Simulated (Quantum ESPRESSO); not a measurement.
# AlAs: crystal structure

AlAs (space group F4̄3m, No. 216), with a = 5.623 Å. Cell and atoms were relaxed with LDA in Quantum ESPRESSO.

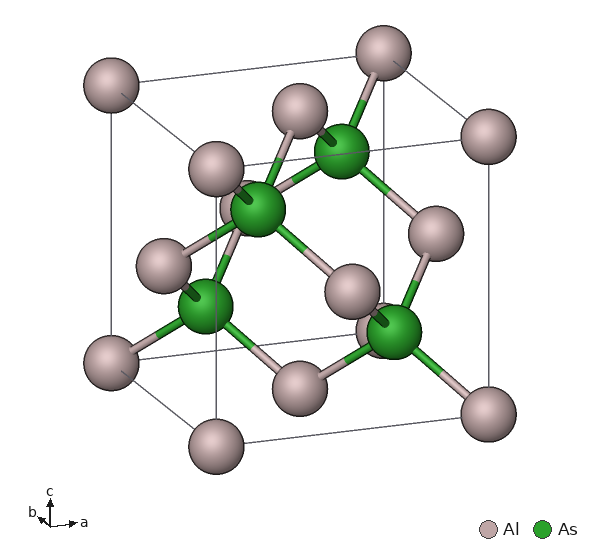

An atom on a face belongs half to this cell, one on an edge a quarter and one at a corner an eighth, since the neighbouring cells share it. That gives:

| element | place | drawn | share of each | atoms |
| --- | --- | --- | --- | --- |
| Al | at a corner | 8 | 1/8 | 1 |
| Al | on a face | 6 | 1/2 | 3 |
| As | inside | 4 | 1 | 4 |

So the cell holds 4 Al and 4 As, which is four formula units of AlAs.

Its volume is 177.80 Å³ and the atoms in it weigh 407.61 u, so the density is 407.61 × 1.6605 / 177.80 = 3.81 g/cm³.

The run (Quantum ESPRESSO's pw.x, cell relaxation, LDA, AlAs, 2 atoms, k-mesh 6×6×6, cutoff 1088.5 eV) took 20 s on 4 MPI ranks of Intel Xeon Platinum 8488C (Sapphire Rapids), shared host.

[This study's Quantum ESPRESSO runs used version 7.5.]
